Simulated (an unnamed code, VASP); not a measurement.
## FeSi2 (Linzhiite) in two plane-wave programs

One calculation is typed for both programs; each brings its own data sets and cutoff. How far apart do they land?

Program: the unnamed code. Level of theory: plane waves, with VASP 6.6.1 beside it; relaxation of cell and atoms at r2SCAN. Results are calculated unless marked as measured.

## Step 1: The starting structure

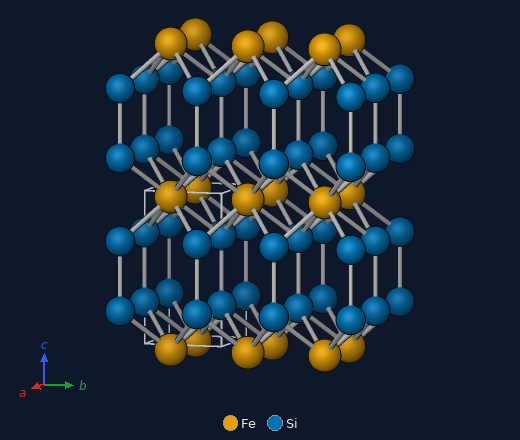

The cell as given, slightly off an axis (iron orange, silicon blue). 2×3×2 cells are drawn. Some periodic images of atoms are drawn too.

## Step 2: unnamed code: relaxation of cell and atoms, r2SCAN

The unnamed code runs on its default PAW (the set named soft_2) files.

The relaxed volume is the usual yardstick between codes: its relative difference is about their pressure difference at one cell divided by the bulk modulus.

The input, input.yaml:

```yaml
crystal:
  lattice:
    - [2.696, 0.0, 0.0]
    - [0.0, 2.696, 0.0]
    - [0.0, 0.0, 5.147]
  atoms:
    - { symbol: Fe, position: [0.5, 0.5, 0.0], spin: 3.0 }
    - { symbol: Si, position: [0.0, 0.0, 0.2717] }
    - { symbol: Si, position: [0.0, 0.0, 0.7283] }
hamiltonian:
  xc: r2scan
  pseudopotentials: { kind: paw }
magnetization:
  spin_polarized: true
kpoints:
  mp_grid: { grid: [8, 8, 5] }
scf:
  occupations: { method: fermi_dirac, width: 0.05 }
relax:
  f_tol: 0.01
  max_steps: 60
  cell: { stress_tol: 0.05 }
output:
  forces: true
  stress: true
```

The run is started by

```
$ dft run input.yaml --threads 4 --pin off --max-ram 9216MiB --backend cpu --events-out ev --progress --plain --runs-dir out
```

Numbers of over 12 decimals in the logs are rounded to 6 here.

Output:

```text
Engine: dft, x86_64-unknown-linux-gnu
Pseudopotentials: kind: paw
Pseudopotential: Fe, paw, valence charge 16, recommended cutoff 500 eV (meta_gga), Fe.paw
Pseudopotential: Si, paw, valence charge 4, recommended cutoff 500 eV (meta_gga), Si.paw
Functional definition: r2SCAN
  parameter k0 = 0.174
  parameter k1 = 0.065
  parameter a1 = 4.9479
  exchange = r2scan_x(k0 = k0, k1 = k1, a1 = a1)
  correlation = r2scan_c
Crystal: 3 atoms, lattice volume = 37.411 Å³
Basis set: ecut = 500 eV, 935 PW (Γ), exchange–correlation on 80×80×160 points (64 copies of the dense FFT grid, shifted against one another)
Bands: 18, of which v1, the nominal top of the filled ones, is band 12 counted from 1 (11 counted from 0)
Symmetry: 16 space group operations
Space group: P4/mmm (ITA 123), of the structure as read, at distance tolerance 3.3e-5 Å
Magnetic group: BNS 123.339 (UNI 999), of the structure as read, at distance tolerance 3.3e-5 Å
k-points: 45 of 320
Non-local potential: Fe, projectors of the file, l = 0: 3, l = 1: 2, l = 2: 3, l = 3: 1
Non-local potential: Si, projectors of the file, l = 0: 2, l = 1: 2, l = 2: 2
PAW form: soft (Blöchl's): semilocal exchange-correlation on the pseudo side does not see the compensation charge
PAW frozen core: Fe, regenerated for the run's functional (the file was generated under x = pbe(κ = 0.804, μ = 0.219515), c = pbe(β = 0.066725))
PAW frozen core: Si, regenerated for the run's functional (the file was generated under x = pbe(κ = 0.804, μ = 0.219515), c = pbe(β = 0.066725))
PAW one-centre angular grid: Fe, 590 points (default); XC on 160 Gauss nodes
PAW one-centre angular grid: Si, 302 points (default); XC on 160 Gauss nodes
Initial density: superposition of atomic densities (chi_scale 0.1, normalization cell)
Starting moments: Σ|m| = 3 μB on 1 of 3 sites
Initial wavefunctions: pseudopotential atomic-orbital guess
Functional: x = r2scan, c = r2scan; τ floored in thin density (d = 2e-4 eV/Å³)
SCF iter   1: F=—  HF=-5762.260588 eV  |F-HF|=—  |Δ(HF+E_count)|=         —  Δρ=5.80e-2 (↑5.80e-2 ↓3.30e-2)  dr2=1.57e0  dr2_τ=2.63e-2  dr2_m=3.19e-1  M=1.874 μB ∫|m|=2.607 μB  β_m=0.80  ethr=3.10e-3  ⟨swp⟩=6.2  Hψ=8673  notcnv=0
Mixer restart at iter 1: flushing history
preconditioner: auto → none  [metal: Δε(μ)=0.027 eV  Ē_g=9.897 eV  σ=0.050 eV  W_gap=0.13  n_scr=8 (ndim 8)  ℏωp=24.3 eV  f_vac=0.000  D(μ)=1.69/eV (n_scr^D=16)  sad-step TF]
SCF iter   2: F=—  HF=-5762.446729 eV  |F-HF|=—  |Δ(HF+E_count)|=   1.86e-1  Δρ=2.45e-2 (↑1.85e-2 ↓2.45e-2)  dr2=1.13e0  dr2_τ=2.45e-3  dr2_m=4.00e-2  M=1.745 μB ∫|m|=2.527 μB  β_m=1.00  ethr=3.10e-3  ⟨swp⟩=2.4  Hψ=3374  notcnv=0  defer=86  κ⁻¹=1.0e0(r=1)
SCF iter   3: F=—  HF=-5763.021221 eV  |F-HF|=—  |Δ(HF+E_count)|=   5.74e-1  Δρ=1.51e-2 (↑1.51e-2 ↓1.36e-2)  dr2=1.86e-1  dr2_τ=1.14e-3  dr2_m=1.48e-2  M=1.649 μB ∫|m|=2.450 μB  β_m=1.00  ethr=3.10e-3  ⟨swp⟩=2.5  Hψ=2541  notcnv=0  defer=86  κ⁻¹=3.7e-1(r=2)
SCF iter   4: F=—  HF=-5765.283228 eV  |F-HF|=—  |Δ(HF+E_count)|=         —  Δρ=1.40e-1 (↑1.40e-1 ↓1.02e-1)  dr2=5.69e-1  dr2_τ=6.75e-2  dr2_m=4.91e0  M=0.111 μB ∫|m|=0.583 μB  β_m=1.00  ethr=7.76e-4  ⟨swp⟩=2.1  Hψ=2775  notcnv=0  defer=87
Mixer restart at iter 4: flushing history
SCF iter   5: F=—  HF=-5766.074358 eV  |F-HF|=—  |Δ(HF+E_count)|=   7.91e-1  Δρ=1.23e-1 (↑1.23e-1 ↓1.01e-1)  dr2=1.89e1  dr2_τ=3.98e-2  dr2_m=6.22e-2  M=0.400 μB ∫|m|=0.631 μB  β_m=0.30  ethr=2.08e-4  ⟨swp⟩=4.5  Hψ=5005  notcnv=0  defer=86
SCF iter   6: F=—  HF=-5765.883569 eV  |F-HF|=—  |Δ(HF+E_count)|=   1.91e-1  Δρ=9.12e-2 (↑9.12e-2 ↓6.02e-2)  dr2=8.70e0  dr2_τ=2.76e-2  dr2_m=8.74e-2  M=0.123 μB ∫|m|=0.327 μB  β_m=0.67  ethr=2.08e-4  ⟨swp⟩=4.2  Hψ=5802  notcnv=0  defer=107  κ⁻¹=1.0e0(r=1)
SCF iter   7: F=—  HF=-5764.624419 eV  |F-HF|=—  |Δ(HF+E_count)|=    1.26e0  Δρ=6.96e-3 (↑6.23e-3 ↓6.96e-3)  dr2=7.90e-3  dr2_τ=3.40e-4  dr2_m=1.29e-2  M=0.198 μB ∫|m|=0.380 μB  β_m=1.00  ethr=2.08e-4  ⟨swp⟩=4.6  Hψ=5039  notcnv=0  defer=94  κ⁻¹=1.4e-4(r=2)
SCF iter   8: F=—  HF=-5764.629718 eV  |F-HF|=—  |Δ(HF+E_count)|=   5.30e-3  Δρ=3.56e-3 (↑1.68e-3 ↓3.56e-3)  dr2=1.02e-2  dr2_τ=4.35e-5  dr2_m=8.21e-4  M=0.197 μB ∫|m|=0.347 μB  β_m=1.00  ethr=3.29e-5  ⟨swp⟩=2.1  Hψ=3162  notcnv=0  defer=91  κ⁻¹=1.2e-4(r=3)
SCF iter   9: F=—  HF=-5764.644354 eV  |F-HF|=—  |Δ(HF+E_count)|=   1.46e-2  Δρ=1.27e-3 (↑1.27e-3 ↓1.23e-3)  dr2=3.08e-3  dr2_τ=8.36e-6  dr2_m=5.96e-6  M=0.194 μB ∫|m|=0.319 μB  β_m=1.00  ethr=3.29e-5  ⟨swp⟩=2.2  Hψ=2372  notcnv=0  defer=95  κ⁻¹=3.7e-6(r=4)
SCF iter  10: F=—  HF=-5764.655288 eV  |F-HF|=—  |Δ(HF+E_count)|=   1.09e-2  Δρ=5.19e-4 (↑3.26e-4 ↓5.19e-4)  dr2=2.85e-4  dr2_τ=1.41e-6  dr2_m=8.94e-6  M=0.191 μB ∫|m|=0.300 μB  β_m=1.00  ethr=1.29e-5  ⟨swp⟩=2.1  Hψ=2959  notcnv=0  defer=96  κ⁻¹=4.7e-7(r=5)
SCF iter  11: F=—  HF=-5764.657019 eV  |F-HF|=—  |Δ(HF+E_count)|=   1.73e-3  Δρ=1.55e-4 (↑1.37e-4 ↓1.55e-4)  dr2=8.67e-6  dr2_τ=1.65e-7  dr2_m=2.40e-6  M=0.189 μB ∫|m|=0.293 μB  β_m=1.00  ethr=1.19e-6  ⟨swp⟩=2.1  Hψ=2777  notcnv=0  defer=96  κ⁻¹=4.6e-8(r=6)
SCF iter  12: F=—  HF=-5764.657401 eV  |F-HF|=—  |Δ(HF+E_count)|=   3.83e-4  Δρ=6.75e-5 (↑6.75e-5 ↓6.48e-5)  dr2=5.28e-7  dr2_τ=1.47e-8  dr2_m=9.94e-7  M=0.189 μB ∫|m|=0.289 μB  β_m=1.00  ethr=3.61e-8  ⟨swp⟩=2.5  Hψ=2901  notcnv=0  defer=96  κ⁻¹=7.9e-9(r=7)
SCF iter  13: F=—  HF=-5764.657447 eV  |F-HF|=—  |Δ(HF+E_count)|=   4.55e-5  Δρ=3.48e-5 (↑3.48e-5 ↓1.51e-5)  dr2=2.10e-7  dr2_τ=2.23e-9  dr2_m=1.71e-7  M=0.188 μB ∫|m|=0.287 μB  β_m=1.00  ethr=2.20e-9  ⟨swp⟩=2.6  Hψ=2960  notcnv=0  defer=96  κ⁻¹=4.7e-10(r=8)
SCF iter  14: F=—  HF=-5764.657452 eV  |F-HF|=—  |Δ(HF+E_count)|=   5.50e-6  Δρ=2.09e-5 (↑2.09e-5 ↓1.05e-5)  dr2=4.34e-8  dr2_τ=5.54e-10  dr2_m=8.00e-8  M=0.188 μB ∫|m|=0.286 μB  β_m=1.00  ethr=8.77e-10  ⟨swp⟩=2.1  Hψ=2729  notcnv=0  defer=96  κ⁻¹=1.4e-9(r=8)
SCF iter  15: F=—  HF=-5764.657454 eV  |F-HF|=—  |Δ(HF+E_count)|=   1.76e-6  Δρ=9.58e-6 (↑9.58e-6 ↓4.17e-6)  dr2=1.31e-8  dr2_τ=1.34e-10  dr2_m=1.40e-8  M=0.188 μB ∫|m|=0.286 μB  β_m=1.00  ethr=1.81e-10  ⟨swp⟩=2.4  Hψ=2784  notcnv=0  defer=96  κ⁻¹=7.7e-8(r=8)
SCF iter  16: F=—  HF=-5764.657455 eV  |F-HF|=—  |Δ(HF+E_count)|=   6.09e-7  Δρ=5.38e-6 (↑5.38e-6 ↓3.23e-6)  dr2=2.52e-9  dr2_τ=6.30e-11  dr2_m=4.76e-9  M=0.188 μB ∫|m|=0.286 μB  β_m=1.00  ethr=5.46e-11  ⟨swp⟩=2.3  Hψ=2784  notcnv=0  defer=96  κ⁻¹=3.5e-8(r=8)
SCF iter  17: F=—  HF=-5764.657455 eV  |F-HF|=—  |Δ(HF+E_count)|=   2.19e-7  Δρ=2.18e-6 (↑2.18e-6 ↓1.34e-6)  dr2=4.49e-10  dr2_τ=1.19e-11  dr2_m=6.08e-10  M=0.188 μB ∫|m|=0.286 μB  β_m=1.00  ethr=1.05e-11  ⟨swp⟩=3.1  Hψ=3342  notcnv=0  defer=96  κ⁻¹=6.8e-8(r=8)
SCF iter  18: F=-5764.657455 eV  HF=-5764.657455 eV  |F-HF|=9.13e-10  |Δ(HF+E_count)|=   1.58e-8  Δρ=1.16e-6 (↑1.16e-6 ↓5.36e-7)  dr2=1.14e-9  dr2_τ=4.89e-12  dr2_m=5.73e-11  M=0.188 μB ∫|m|=0.286 μB  ethr=1.87e-12  ⟨swp⟩=1.3  Hψ=5345  notcnv=0
SCF 1 converged in 18 iterations: F = -5764.657455 eV  dr2 = 1.14e-9
  greatest PAW one-centre occupation: 1.002 electrons in one spin orbital (limit 2), on the Fe atom at site 0 (counted from 0), in its partial waves of l = 1
relax step   1: F+E_penalty+E_count = -5764.65745505 eV  Δ(F+E_penalty+E_count) = +0.000e0 eV  max|allowed force component| = 2.150e-1 eV/Å  Δτ_max = 0.0000 Å  P = -3.731 GPa  Ω = 37.411 Å³  (18 SCF iters, dr2 threshold 1.00e-7 eV, accepted)
[...]
relax step   2: F+E_penalty+E_count = -5764.66579520 eV  Δ(F+E_penalty+E_count) = -8.340e-3 eV  max|allowed force component| = 1.002e-1 eV/Å  Δτ_max = 0.0035 Å  P = -1.484 GPa  Ω = 37.038 Å³  energy of the carried Pulay correction = +1.266e-4 eV  (12 SCF iters, dr2 threshold 3.00e-7 eV, accepted)
[...]
relax step   3: F+E_penalty+E_count = -5764.66728871 eV  Δ(F+E_penalty+E_count) = -1.494e-3 eV  max|allowed force component| = 8.665e-4 eV/Å  Δτ_max = 0.0024 Å  P = +0.025 GPa  Ω = 36.786 Å³  energy of the carried Pulay correction = +2.132e-4 eV  (12 SCF iters, dr2 threshold 3.00e-7 eV, accepted)
[...]
relax step   4: F+E_penalty+E_count = -5764.66729121 eV  Δ(F+E_penalty+E_count) = -2.497e-6 eV  max|allowed force component| = 3.661e-5 eV/Å  Δτ_max = 0.0001 Å  P = -0.002 GPa  Ω = 36.788 Å³  energy of the carried Pulay correction = +2.125e-4 eV  (7 SCF iters, dr2 threshold 2.46e-8 eV, accepted)
[...]
relax step   5: F+E_penalty+E_count = -5764.66708669 eV  Δ(F+E_penalty+E_count) = +2.045e-4 eV  max|allowed force component| = 5.668e-5 eV/Å  Δτ_max = 0.0000 Å  P = -0.005 GPa  Ω = 36.788 Å³  stress off target by 7.67e-3 GPa  SCF on the basis re-selected at this cell (its energy is not comparable with the rows above)  (14 SCF iters)
basis re-selected at this cell: Δ(F+E_penalty+E_count) = +2.045e-4 eV, ΔP = -0.004 GPa vs the last step (what re-selecting the basis moved, of the pressure what is left beyond the Pulay correction that the steps carried, after the strain that the cell walked since its last selection, with what the two solves' SCF thresholds leave and, on support functions, any second-order correction that the steps lacked; it is no m [...]
SCF converged after 14 iterations
Stability not checked: this state was not tested for a lower state beside it, because the mixer in use, unlike msr1, does not test its closes by its own steps (another_mixer; see scf.mixing.algorithm and scf.lower_state_search)
Magnetization: 0.1930 μB (12.0965 up, 11.9035 down)
Absolute magnetization: 0.2939 μB (∫|ρ↑−ρ↓|, with the PAW one-centre terms)
Spin contamination: 0.0085 ħ² per cell (⟨S²⟩ above its minimum at these occupations)
Per-site moments (μB) at R_I (Å): [(0.227068, 0.968328), (-0.00843841, 0.964985), (-0.00843841, 0.964985)]
Free energy (F): -5764.667087 eV
Harris-Foulkes:  -5764.667087 eV  (|F-HF|=3.64e-12)
Internal energy: -5764.660158 eV  (E = F + TS)
E sigma→0 (E₀):  -5764.663622 eV
Entropy (-TS):   -0.006929 eV (-2.310 meV/atom)
Fermi energy:    14.458514 eV
--- Per-component energies (eV) ---
  E_band       = -244.674396
  E_kinetic    = 448.484990
  E_local      = -3508.170846  (includes V_loc(G=0)·N_el)
  E_nonlocal   = 262.989213
  E_hartree    = 1567.242295
  E_xc         = -222.162740
  E_vxc        = -277.328082  (∫ρ·V_xc dr)
  E_paw        = -2414.865163  (= ΣΔE_a)
  E_vpaw       = -322.163503  (= ΣTr[D̂ρ^β])
  E_aug_tail   = 0.000272  (compensation charges beyond the density's cutoff)
  E_vtau       = 17.028775  (kinetic-family band-sum trace: ∫τ·v_τ [+ j·A + Jᵃ·Aᵃ] dr)
  E_ewald      = -1897.735838
  E_core_change = -0.442341  (= ΣΔE_core)
  E_smearing   = -0.006929  (= −TS)
  E_closure    = -0.000000  (closes the sum)
  Σ components = -5764.667087   (vs F -5764.667087, Δ=0.00e0)
--- Forces (eV/Å), atoms counted from 1 ---
  atom   1  Fe     0.00000000     0.00000000     0.00000000
  atom   2  Si     0.00000000     0.00000000     0.00005668
  atom   3  Si     0.00000000     0.00000000    -0.00005668
  max |Σ_I F_I| component: 8.67e-18 eV/Å
--- Stress (GPa, compression-positive) ---
       -0.007672       0.000000       0.000000
        0.000000      -0.007672       0.000000
        0.000000       0.000000       0.000308
  P = ⅓ Tr σ = -0.0050 GPa (-0.050 kbar)
--- Relaxed structure (4 steps of the walk, 4 accepted, 1 SCFs on fresh bases) ---
  F+E_penalty+E_count = -5764.66708669 eV   max|allowed force component| = 5.668e-5 eV/Å   (the final SCF, on the basis selected at the relaxed cell)
  cell:  # Å, volume = 36.7877 Å³
    - [2.686287, 0, 0.0]
    - [0, 2.686287, 0.0]
    - [0.0, 0.0, 5.097982]
  atoms:
    - { symbol: Fe, position: [0.5, 0.5, 0.0] }
    - { symbol: Si, position: [0, 0, 0.270561] }
    - { symbol: Si, position: [0, 0, 0.729439] }
```

The job ended after 11 s (4 threads of Intel Xeon Platinum 8375C at 2.90GHz (Ice Lake), shared host; peak memory 0.53 GiB; 40 s of CPU time).

(Part 1 of 2 ends here.)

[Lines on the potential files, build, host, timing and source positions are cut from VASP's logs without a mark.]

[Logs are printed without paths, hosts, clocks, repeated set-up lines and the standing remarks that a program may print on its own settings, such as how far it seeks lower states.]

[Hosts, paths, dates, database ids (printed as entryN), source tags and the programs' standing remarks are cut or masked in the printed files.]
